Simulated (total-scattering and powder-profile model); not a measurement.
# Ripples and resolution in the pair distribution function of MgO

MgO in the hexagonal space group P6₃mc, with a = 3.308 Å and c = 4.983 Å (computed by DFT). G(r) was computed from the structure for neutrons, with the data cut at Q = 12 and 25 Å⁻¹.

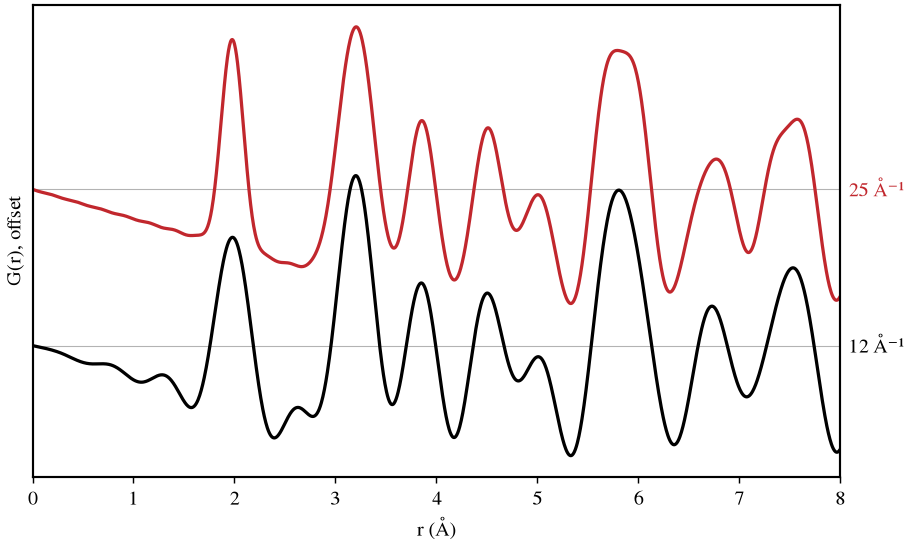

Two distances can be told apart only if they differ by about π/Q_max, which is 0.26 Å at 12 Å⁻¹ and 0.13 Å at 25 Å⁻¹. Thermal motion sets another limit: the pairs at the first distance alone give a peak about 0.25 Å wide, however far the data go. The cut also leaves ripples around every peak, with a period of about 2π/Q_max, 0.52 Å in the lowest curve. They are no distances, though they look like small peaks. This is not the usual form of MgO, which has the space group Fm3̄m.
